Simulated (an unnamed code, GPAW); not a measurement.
**SnSe2 (model structure) sheet: optical absorption**

Wanted: the polarisability per area and the absorbance of a SnSe2 (model structure) sheet. The cell was made here by substitution or stacking, whether or not such a phase is known. The cell is first relaxed with the unnamed code.

Method: DFT, revPBE, plane-wave PAW (GPAW data sets), scalar-relativistic, RPA, optical limit, in GPAW 26.7.0.

**1. The starting structure**

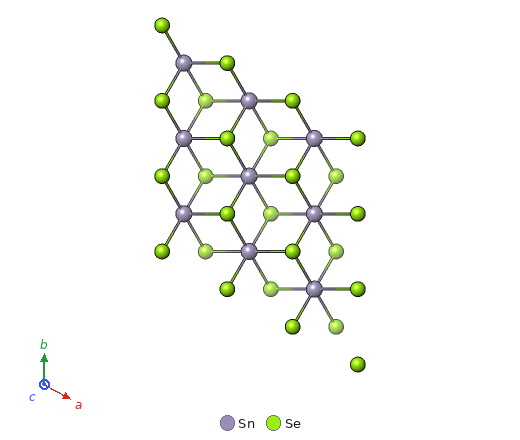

Start, viewed from above; tin purple, selenium green. 3×3×1 cells are drawn. Bonds to atoms that aren't drawn are left out. Some periodic images of atoms are drawn too.

The cell holds 3 atoms: 1 Sn and 2 Se. Cell: a = 3.369 Å, b = 3.369 Å, c = 29.639 Å, α = 90.0°, β = 90.0°, γ = 120.0°. All Ti replaced by Sn in a single layer of TiSe2. Vacuum lies along c. The height across the vacuum is the one that the program set for its solve, not the one typed.

Coordinates:

```cif
data_structure
_symmetry_space_group_name_H-M 'P 1'
_symmetry_Int_Tables_number 1
_cell_length_a 3.3689
_cell_length_b 3.3689
_cell_length_c 29.6393
_cell_angle_alpha 90.000
_cell_angle_beta 90.000
_cell_angle_gamma 120.000
_cell_volume 291.33
loop_
_atom_site_label
_atom_site_type_symbol
_atom_site_fract_x
_atom_site_fract_y
_atom_site_fract_z
_atom_site_occupancy
Sn1 Sn 0.33333 0.66667 0.32161 1
Se2 Se 0.00000 0.00000 0.37086 1
Se3 Se 0.66667 0.33333 0.27235 1
```

**2. Relaxation**

Spectra hang on bond lengths, so the cell is first brought to its minimum.

This step: DFT, revPBE, plane-wave PAW, default files, scalar-relativistic, relaxation (unnamed code).

Input file input.yaml:

```yaml
crystal:
  lattice:
    - [3.3689240015, 0.0, 0.0]
    - [-1.6844620007, 2.9175737687, 0.0]
    - [0.0, 0.0, 19.0644416]
  atoms:
    - { symbol: Sn, position: [0.3333333333, 0.6666666667, 0.5] }
    - { symbol: Se, position: [0.0, 0.0, 0.5765731] }
    - { symbol: Se, position: [0.6666666667, 0.3333333333, 0.4234269] }
  periodic: [true, true, false]
kpoints:
  mp_grid: { grid: [8, 8, 1] }
scf:
  occupations: { method: fermi_dirac, width: 0.05 }
hamiltonian:
  xc: revpbe
output:
  forces: true
  stress: true
  write_density: true
  write_potential: true
  elf: true
  volumetric_format: npy
relax:
  f_tol: 0.02
  max_steps: 50
  cell: {}
```

On the command line:

```bash
$ dft run input.yaml --threads 1 --pin off --max-ram 4096MiB --backend cpu --events-out ev --progress --plain --runs-dir out
```

Numbers of over 12 decimals in the logs are rounded to 6 here.

Output:

```text
Warning: crystal.periodic: the lattice vector that does not repeat stood 0.000° off the slab's normal, 19.064 Å along it as the deck builds it. The run solves the slab on a vector along the normal, 29.639 Å long, with every atom where it was (on the deck's vector they left 16.14 Å outside them, and the widest stretch free of ions among them is 1.46 Å). A fractional position that the run reports is one of the run's ce [...]
crystal.periodic: the lattice vector that does not repeat stood 0.000° off the slab's normal, 19.064 Å along it as the deck builds it. The run solves the slab on a vector along the normal, 29.639 Å long, with every atom where it was (on the deck's vector they left 16.14 Å outside them, and the widest stretch free of ions among them is 1.46 Å). A fractional position that the run reports is one of the run's cell, which [...]
Engine: dft, x86_64-unknown-linux-gnu
Pseudopotentials: kind: paw
Pseudopotential: Sn, paw, valence charge 14, recommended cutoff 420 eV (normal), Sn.paw
Pseudopotential: Se, paw, valence charge 16, recommended cutoff 420 eV (normal), Se.paw
Functional definition: revPBE
  parameter kappa = 1.245
  parameter beta = 0.066725
  exchange = pbe_x(kappa = kappa, mu = beta*pi^2/3)
  correlation = pbe_c(beta = beta)
Crystal: 3 atoms, lattice volume = 291.327 Å³
Basis set: ecut = 420 eV, 5751 PW (Γ), exchange–correlation on 48×48×400 points (8 copies of the dense FFT grid, shifted against one another)
Bands: 28, of which v1, the nominal top of the filled ones, is band 23 counted from 1 (22 counted from 0)
Symmetry: 12 space group operations
Space group: P-3m1 (ITA 164), of the structure as read, at distance tolerance 6.6e-5 Å
k-points: 10 of 64
Non-local potential: Sn, projectors of the file, l = 0: 2, l = 1: 2, l = 2: 2, l = 3: 2
Non-local potential: Se, projectors of the file, l = 0: 2, l = 1: 2, l = 2: 3, l = 3: 1
PAW form: soft (Blöchl's): semilocal exchange-correlation on the pseudo side does not see the compensation charge
PAW frozen core: Sn, regenerated for the run's functional, and the local potential with it (the file was generated under x = pbe(κ = 0.804, μ = 0.219515), c = pbe(β = 0.066725))
PAW frozen core: Se, regenerated for the run's functional, and the local potential with it (the file was generated under x = pbe(κ = 0.804, μ = 0.219515), c = pbe(β = 0.066725))
PAW one-centre angular grid: Sn, 590 points (default); XC on 64 Gauss nodes
PAW one-centre angular grid: Se, 590 points (default); XC on 64 Gauss nodes
Initial density: superposition of atomic densities (neutral atoms: chi_scale 0, normalization atom), corrected by the library's trained network
Initial wavefunctions: pseudopotential atomic-orbital guess
Functional: x = revpbe(κ = 1.245, μ = 0.219515), c = pbe(β = 0.066725)
SCF iter   1: F=—  HF=-16975.105924 eV  |F-HF|=—  |Δ(HF+E_count)|=         —  Δρ=1.24e-3  dr2=4.73e-3  ethr=1.77e-3  ⟨swp⟩=15.1  Hψ=2114  notcnv=0
preconditioner: auto → Resta (q_TF=auto, 2.006 Å⁻¹)  ε∞=1.4  [insulator: Δε(μ)=0.986 eV  Ē_g=17.374 eV  σ=0.050 eV  W_gap=1.00  n_scr=18 (ndim 8)  ℏωp=11.1 eV  f_vac=0.776  D(μ)=0.00/eV (n_scr^D=0)  ε∞_Penn≈1.4  vacuum switching on, ρ_ref=2.2e-2 e/Å³]
SCF iter   2: F=—  HF=-16975.108744 eV  |F-HF|=—  |Δ(HF+E_count)|=   2.82e-3  Δρ=6.50e-4  dr2=1.99e-3  ethr=1.03e-5  ⟨swp⟩=4.3  Hψ=856  notcnv=0  defer=8
SCF iter   3: F=—  HF=-16975.109312 eV  |F-HF|=—  |Δ(HF+E_count)|=   5.69e-4  Δρ=3.56e-4  dr2=2.95e-4  ethr=4.33e-6  ⟨swp⟩=3.2  Hψ=451  notcnv=0  defer=8
SCF iter   4: F=—  HF=-16975.109964 eV  |F-HF|=—  |Δ(HF+E_count)|=   6.51e-4  Δρ=1.66e-4  dr2=4.80e-5  ethr=6.41e-7  ⟨swp⟩=4.6  Hψ=685  notcnv=0  defer=8
SCF iter   5: F=—  HF=-16975.110023 eV  |F-HF|=—  |Δ(HF+E_count)|=   5.99e-5  Δρ=5.04e-5  dr2=8.68e-6  ethr=1.04e-7  ⟨swp⟩=3.7  Hψ=569  notcnv=0  defer=8
SCF iter   6: F=-16975.110029 eV  HF=-16975.110029 eV  |F-HF|=1.71e-7  |Δ(HF+E_count)|=   5.56e-6  Δρ=5.95e-6  dr2=8.15e-8  ethr=2.17e-10  ⟨swp⟩=15.8  Hψ=3119  notcnv=0
SCF 1 converged in 6 iterations: F = -16975.110029 eV  dr2 = 8.15e-8
  greatest PAW one-centre occupation: 1.000 electrons in one spin orbital (limit 2), on the Se atom at site 2 (counted from 0), in its partial waves of l = 2
relax step   1: F+E_penalty+E_count = -16975.11002918 eV  Δ(F+E_penalty+E_count) = +0.000e0 eV  max|allowed force component| = 5.409e0 eV/Å  Δτ_max = 0.0000 Å  P = +32.251 N/m  Ω = 291.327 Å³  fix = [c, alpha, beta]  reactions: c +0.000 N/m  (6 SCF iters, dr2 threshold 1.00e-7 eV, accepted)
Crystal: 3 atoms, lattice volume = 302.802 Å³
Basis set: ecut = 420 eV, 5895 PW (Γ), exchange–correlation on 48×48×400 points (8 copies of the dense FFT grid, shifted against one another)
Initial density: handed on by an earlier stage of this run
Initial wavefunctions: those handed on with the density
iter 1 solved again at ethr=2.07e-4 eV; its pass at ethr=3.10e-3 eV (dr2=9.52e-2 eV) is discarded
SCF iter   1: F=—  HF=-16976.932200 eV  |F-HF|=—  |Δ(HF+E_count)|=         —  Δρ=5.09e-3  dr2=9.55e-2  ethr=2.07e-4  ⟨swp⟩=2.9  Hψ=2056  notcnv=0
preconditioner: auto → LDOS  [insulator: Δε(μ)=0.386 eV  Ē_g=16.548 eV  σ=0.050 eV  W_gap=0.96  n_scr=18 (ndim 8)  ℏωp=10.9 eV  f_vac=0.762  D(μ)=0.09/eV (n_scr^D=2)  ε∞_Penn≈1.4  β→1.0]
SCF iter   2: F=—  HF=-16976.951414 eV  |F-HF|=—  |Δ(HF+E_count)|=   1.92e-2  Δρ=3.14e-3  dr2=1.68e-1  ethr=2.07e-4  ⟨swp⟩=5.4  Hψ=844  notcnv=0
SCF iter   3: F=—  HF=-16976.915289 eV  |F-HF|=—  |Δ(HF+E_count)|=   3.61e-2  Δρ=1.21e-3  dr2=2.06e-2  ethr=2.07e-4  ⟨swp⟩=4.9  Hψ=661  notcnv=0  defer=2
SCF iter   4: F=—  HF=-16976.911352 eV  |F-HF|=—  |Δ(HF+E_count)|=   3.94e-3  Δρ=2.66e-4  dr2=4.40e-4  ethr=4.49e-5  ⟨swp⟩=3.0  Hψ=494  notcnv=0  defer=4
SCF iter   5: F=—  HF=-16976.911310 eV  |F-HF|=—  |Δ(HF+E_count)|=   4.21e-5  Δρ=6.24e-5  dr2=1.91e-5  ethr=9.56e-7  ⟨swp⟩=3.8  Hψ=603  notcnv=0  defer=4
SCF iter   6: F=—  HF=-16976.911264 eV  |F-HF|=—  |Δ(HF+E_count)|=   4.62e-5  Δρ=1.10e-5  dr2=2.97e-7  ethr=6.52e-10  ⟨swp⟩=15.4  Hψ=3052  notcnv=0
SCF iter   7: F=-16976.911264 eV  HF=-16976.911264 eV  |F-HF|=9.00e-9  |Δ(HF+E_count)|=   1.81e-7  Δρ=2.61e-6  dr2=1.28e-8  ethr=6.45e-10  ⟨swp⟩=12.0  Hψ=2425  notcnv=0
SCF 2 converged in 7 iterations: F = -16976.911264 eV  dr2 = 1.28e-8
relax step   2: F+E_penalty+E_count = -16976.91126387 eV  Δ(F+E_penalty+E_count) = -1.801e0 eV  max|allowed force component| = 1.273e0 eV/Å  Δτ_max = 0.1902 Å  P = +18.066 N/m  Ω = 302.802 Å³  energy of the carried Pulay correction = -1.343e-3 eV  fix = [c, alpha, beta]  reactions: c +0.000 N/m  (7 SCF iters, dr2 threshold 3.00e-7 eV, accepted)
[...]
relax step   4: F+E_penalty+E_count = -16978.09313325 eV  Δ(F+E_penalty+E_count) = -3.729e-1 eV  max|allowed force component| = 1.713e-1 eV/Å  Δτ_max = 0.0125 Å  P = +3.113 N/m  Ω = 364.027 Å³  energy of the carried Pulay correction = -7.719e-3 eV  fix = [c, alpha, beta]  reactions: c +0.000 N/m  (6 SCF iters, dr2 threshold 3.00e-7 eV, accepted)
[...]
relax step   5: F+E_penalty+E_count = -16978.15998176 eV  Δ(F+E_penalty+E_count) = -6.685e-2 eV  max|allowed force component| = 2.861e-2 eV/Å  Δτ_max = 0.0155 Å  P = +0.600 N/m  Ω = 382.785 Å³  energy of the carried Pulay correction = -9.443e-3 eV  fix = [c, alpha, beta]  reactions: c +0.000 N/m  (6 SCF iters, dr2 threshold 3.00e-7 eV, accepted)
[...]
relax step   6: F+E_penalty+E_count = -16978.16264055 eV  Δ(F+E_penalty+E_count) = -2.659e-3 eV  max|allowed force component| = 1.489e-3 eV/Å  Δτ_max = 0.0044 Å  P = +0.045 N/m  Ω = 387.550 Å³  energy of the carried Pulay correction = -9.867e-3 eV  fix = [c, alpha, beta]  reactions: c +0.000 N/m  (5 SCF iters, dr2 threshold 3.00e-7 eV, accepted)
[...]
relax step   7: F+E_penalty+E_count = -16978.17876091 eV  Δ(F+E_penalty+E_count) = -1.612e-2 eV  max|allowed force component| = 2.720e-3 eV/Å  Δτ_max = 0.0000 Å  P = +0.292 N/m  Ω = 387.550 Å³  fix = [c, alpha, beta]  reactions: c +0.000 N/m  stress off target by 2.92e-1 N/m on what of the cell is left free  SCF on the basis re-selected at this cell (its energy is not comparable with the rows above)  (8 SCF iters)
[...]
relax step   8: F+E_penalty+E_count = -16978.17961434 eV  Δ(F+E_penalty+E_count) = -8.534e-4 eV  max|allowed force component| = 6.100e-3 eV/Å  Δτ_max = 0.0051 Å  P = +0.063 N/m  Ω = 390.183 Å³  energy of the carried Pulay correction = -1.096e-4 eV  fix = [c, alpha, beta]  reactions: c +0.000 N/m  (5 SCF iters, dr2 threshold 1.28e-7 eV, accepted)
[...]
relax step   9: F+E_penalty+E_count = -16978.17962875 eV  Δ(F+E_penalty+E_count) = -1.441e-5 eV  max|allowed force component| = 4.810e-5 eV/Å  Δτ_max = 0.0002 Å  P = +0.002 N/m  Ω = 390.760 Å³  energy of the carried Pulay correction = -1.337e-4 eV  fix = [c, alpha, beta]  reactions: c +0.000 N/m  (5 SCF iters, dr2 threshold 5.99e-9 eV, accepted)
iter 1 solved again at ethr=9.24e-7 eV; its pass at ethr=3.10e-3 eV (dr2=4.25e-4 eV) is discarded
SCF iter   1: F=—  HF=-16978.171995 eV  |F-HF|=—  |Δ(HF+E_count)|=         —  Δρ=1.41e-4  dr2=2.29e-6  ethr=9.24e-7  ⟨swp⟩=4.7  Hψ=2653  notcnv=0
preconditioner: auto → Resta (q_TF=auto, 1.910 Å⁻¹)  ε∞=1.6  [insulator: Δε(μ)=0.842 eV  Ē_g=9.487 eV  σ=0.050 eV  W_gap=1.00  n_scr=48 (ndim 8)  ℏωp=7.5 eV  f_vac=0.770  D(μ)=0.00/eV (n_scr^D=0)  ε∞_Penn≈1.6  vacuum switching on, ρ_ref=6.5e-3 e/Å³]
SCF iter   2: F=—  HF=-16978.176953 eV  |F-HF|=—  |Δ(HF+E_count)|=   4.96e-3  Δρ=7.03e-5  dr2=5.03e-7  ethr=4.99e-9  ⟨swp⟩=4.9  Hψ=768  notcnv=0
SCF iter   3: F=—  HF=-16978.179174 eV  |F-HF|=—  |Δ(HF+E_count)|=   2.22e-3  Δρ=2.42e-5  dr2=1.39e-7  ethr=1.09e-9  ⟨swp⟩=3.4  Hψ=450  notcnv=0
SCF iter   4: F=—  HF=-16978.179674 eV  |F-HF|=—  |Δ(HF+E_count)|=   5.01e-4  Δρ=6.46e-6  dr2=3.99e-8  ethr=3.02e-10  ⟨swp⟩=3.7  Hψ=458  notcnv=0
SCF iter   5: F=—  HF=-16978.179756 eV  |F-HF|=—  |Δ(HF+E_count)|=   8.19e-5  Δρ=7.10e-7  dr2=1.64e-9  ethr=8.67e-11  ⟨swp⟩=3.8  Hψ=567  notcnv=0
SCF iter   6: F=—  HF=-16978.179758 eV  |F-HF|=—  |Δ(HF+E_count)|=   2.08e-6  Δρ=1.89e-7  dr2=1.20e-10  ethr=3.56e-12  ⟨swp⟩=3.1  Hψ=577  notcnv=0
SCF iter   7: F=-16978.179759 eV  HF=-16978.179759 eV  |F-HF|=8.85e-9  |Δ(HF+E_count)|=   1.64e-7  Δρ=4.18e-8  dr2=7.55e-12  ethr=1.00e-12  ⟨swp⟩=14.1  Hψ=1795  notcnv=0
SCF 10 converged in 7 iterations: F = -16978.179759 eV  dr2 = 7.55e-12
relax step  10: F+E_penalty+E_count = -16978.17975863 eV  Δ(F+E_penalty+E_count) = -1.299e-4 eV  max|allowed force component| = 3.459e-5 eV/Å  Δτ_max = 0.0000 Å  P = +0.002 N/m  Ω = 390.760 Å³  fix = [c, alpha, beta]  reactions: c +0.000 N/m  stress off target by 1.84e-3 N/m on what of the cell is left free  SCF on the basis re-selected at this cell (its energy is not comparable with the rows above)  (7 SCF iters)
basis re-selected at this cell: Δ(F+E_penalty+E_count) = -1.299e-4 eV, ΔP = -0.001 N/m vs the last step (what re-selecting the basis moved, of the pressure what is left beyond the Pulay correction that the steps carried, after the strain that the cell walked since its last selection, with what the two solves' SCF thresholds leave and, on support functions, any second-order correction that the steps lacked; it is no m [...]
WARN: The output density's exchange-correlation potential varies sharply where the density is thin. Do not read a vacuum level from v_tot or v_xc, or from such a field of the output density. On a cell that repeats whose density bears no net charge and no dipole along the vacuum's axis use v_es (v_loc + v_h of the components); under efield.dipole_correction with no amplitude use v_es + v_field, which holds any externa [...]
SCF converged after 7 iterations
Free energy (F): -16978.179759 eV
Harris-Foulkes:  -16978.179759 eV  (|F-HF|=8.85e-9)
Internal energy: -16978.179727 eV  (E = F + TS)
E sigma→0 (E₀):  -16978.179743 eV
Entropy (-TS):   -0.000032 eV (-0.011 meV/atom)
Fermi energy:    -5.574726 eV
--- Per-component energies (eV) ---
  E_band       = -1495.354113
  E_kinetic    = 421.793709
  E_local      = -89820.821572  (includes V_loc(G=0)·N_el)
  E_nonlocal   = -1225.276859
  E_hartree    = 44670.019210
  E_xc         = -589.162100
  E_vxc        = -288.745450  (∫ρ·V_xc dr)
  E_paw        = -7977.432696  (= ΣΔE_a)
  E_vpaw       = 77.658514  (= ΣTr[D̂ρ^β])
  E_aug_tail   = -0.001195  (compensation charges beyond the density's cutoff)
  E_ewald      = 37543.077616
  E_core_change = -0.375841  (= ΣΔE_core)
  E_smearing   = -0.000032  (= −TS)
  E_closure    = 0.000000  (closes the sum)
  Σ components = -16978.179759   (vs F -16978.179759, Δ=0.00e0)
--- Forces (eV/Å), atoms counted from 1 ---
  atom   1  Sn     0.00000000     0.00000000     0.00000000
  atom   2  Se     0.00000000     0.00000000    -0.00003459
  atom   3  Se    -0.00000000    -0.00000000     0.00003459
  max |Σ_I F_I| component: 1.39e-17 eV/Å
--- 2D stress c σ (N/m, compression-positive) ---
        0.001836      -0.000000      -0.000000
       -0.000000       0.001836      -0.000000
       -0.000000      -0.000000       0.000000
  P = ½ c Tr σ = 0.0018 N/m
--- Band table (eV; the first three rows and the last of 10) ---
  k-point 0: bands = [... 19 lower, -6.4740, -6.4740, -6.1086, -6.1086, -4.5252, -2.9350, -1.4551, -1.4551, ... 1 higher]
  k-point 1: bands = [... 19 lower, -6.9160, -6.8892, -6.7286, -6.0189, -3.9598, -2.2815, -1.4931, -1.1376, ... 1 higher]
  k-point 2: bands = [... 19 lower, -7.7309, -7.4990, -6.7040, -6.1001, -4.2147, -1.9330, -0.5840, -0.5500, ... 1 higher]
  k-point 9: bands = [... 19 lower, -9.2596, -8.7415, -6.8378, -6.6136, -4.2236, -0.8022, -0.6227, 0.2573, ... 1 higher]
  the weakly bound empty levels are not read free of the cell's end (no_gap_told)
--- Relaxed structure (8 steps of the walk, 8 accepted, 2 SCFs on fresh bases) ---
  F+E_penalty+E_count = -16978.17975863 eV   max|allowed force component| = 3.459e-5 eV/Å   (the final SCF, on the basis selected at the relaxed cell)
  cell:  # Å, volume = 390.7596 Å³
    - [3.901715, -3.3432953620274856e-11, 0]
    - [-1.950858, 3.378985, 0]
    - [0, 0, 29.639294]
  atoms:
    - { symbol: Sn, position: [0.333333, 0.666667, 0.321608] }
    - { symbol: Se, position: [4.32487175224831e-18, 8.649743504599331e-19, 0.375462] }
    - { symbol: Se, position: [0.666667, 0.333333, 0.267753] }
```

Wall time 45 s (1 thread of Intel Xeon 6975P-C (Granite Rapids), shared host); peak memory 0.64 GiB.

With the open boundary the program solves in a cell lengthened to 29.6 Å along the normal; volumes below are of that cell.

Relaxation path:

```
step  energy less that of the first step (eV)  largest force component (eV/Å)  volume (Å³)
   1                                   0.0000                          5.4094       291.33
   2                                  -1.8012                          1.2729       302.80
   3                                  -2.6102                          0.6539       332.98
   4                                  -2.9831                          0.1713       364.03
   5                                  -3.0500                          0.0286       382.79
   6                                  -3.0526                          0.0015       387.55
  7*                                  -3.0687                          0.0027       387.55
   8                                  -3.0696                          0.0061       390.18
   9                                  -3.0696                          0.0000       390.76
 10*                                  -3.0697                          0.0000       390.76
```

Relaxation steps marked * repeat the geometry before them on a plane-wave basis chosen anew for their cell, so energy and pressure can jump there.

The run keeps the 12 symmetry operations that it works with, so distortions that break them were not tested.

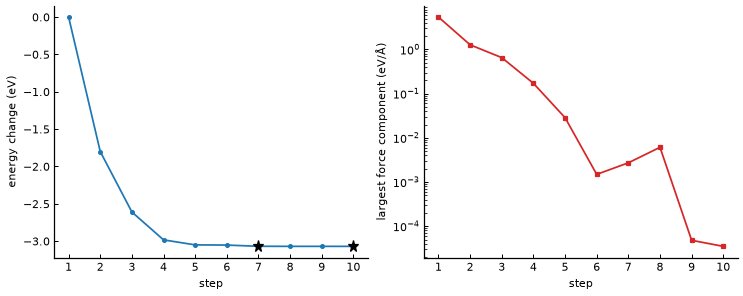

Energy and largest force along the relaxation. Stars mark steps on a basis chosen anew.

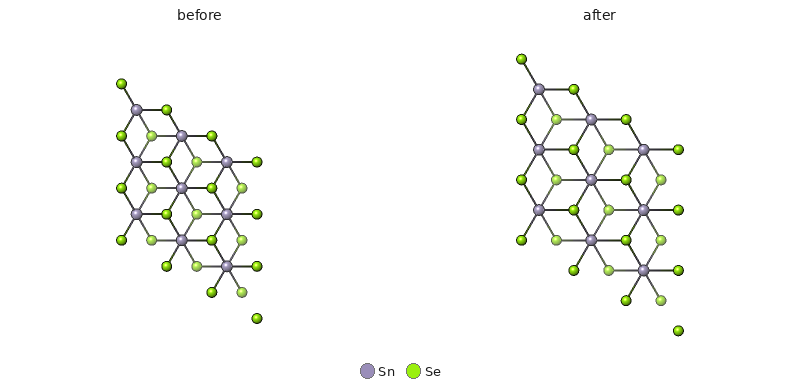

Before and after, at one scale. Bonds to atoms that aren't drawn are left out.

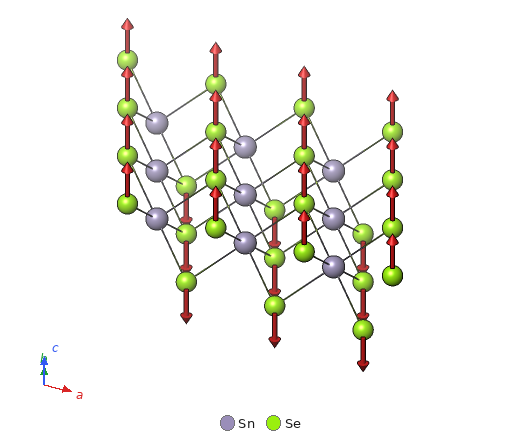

Displacements in the relaxation, exaggerated, measured against the changing cell; the longest in the cell stands for 0.14 Å. Bonds to atoms that aren't drawn are left out. 3×3×1 cells are drawn. Some periodic images of atoms are drawn too.

```
cell as run  before  after   change
      a (Å)   3.369  3.902  +15.8 %
      b (Å)   3.369  3.902  +15.8 %
```

The atoms that moved most (Å, along periodic axes as changes of fractional coordinates times the final cell, across vacuum about the mean position):

```
atom     dx     dy      dz  length
 Se2  0.000  0.000   0.136   0.136
 Se3  0.000  0.000  -0.136   0.136
```

The relaxed structure:

```cif
data_structure
_symmetry_space_group_name_H-M 'P 1'
_symmetry_Int_Tables_number 1
_cell_length_a 3.9017
_cell_length_b 3.9017
_cell_length_c 29.6393
_cell_angle_alpha 90.000
_cell_angle_beta 90.000
_cell_angle_gamma 120.000
_cell_volume 390.76
loop_
_atom_site_label
_atom_site_type_symbol
_atom_site_fract_x
_atom_site_fract_y
_atom_site_fract_z
_atom_site_occupancy
Sn1 Sn 0.33333 0.66667 0.32161 1
Se2 Se 0.00000 0.00000 0.37546 1
Se3 Se 0.66667 0.33333 0.26775 1
```

The relaxation ends with a largest force component of 3.5e-5 eV/Å.

[end of part 1 of 2]

[Machine, clock and banner lines and Python warnings are left out of the logs.]

[Logs are printed without paths, hosts, clocks, repeated set-up lines and the standing remarks that a program may print on its own settings, such as how far it seeks lower states.]

[Hosts, paths, dates, database ids (printed as entryN), source tags and the programs' standing remarks are cut or masked in the printed files.]
